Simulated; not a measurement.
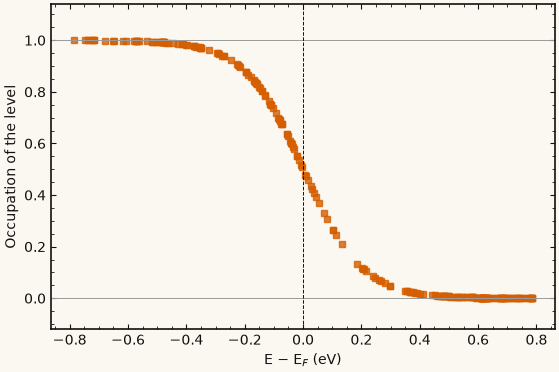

Occupations of the one-electron levels of the k mesh against their energy, from a run on PrMn₂Si₂, space group I4/mmm, 5 atoms in the cell, with the program.

**Name the smearing function and its width.**

Fermi-Dirac smearing with a width of 0.1 eV. The occupations stay between 0 and 1 and have long exponential tails; the slope at the Fermi level is 1/(4 × width).

Cost: the run behind this (5 atoms in its input) needed 10 s of wall time on one thread of Arm Neoverse V2, with a peak memory of 0.41 GiB. The host was shared with other jobs. The program was a development build.
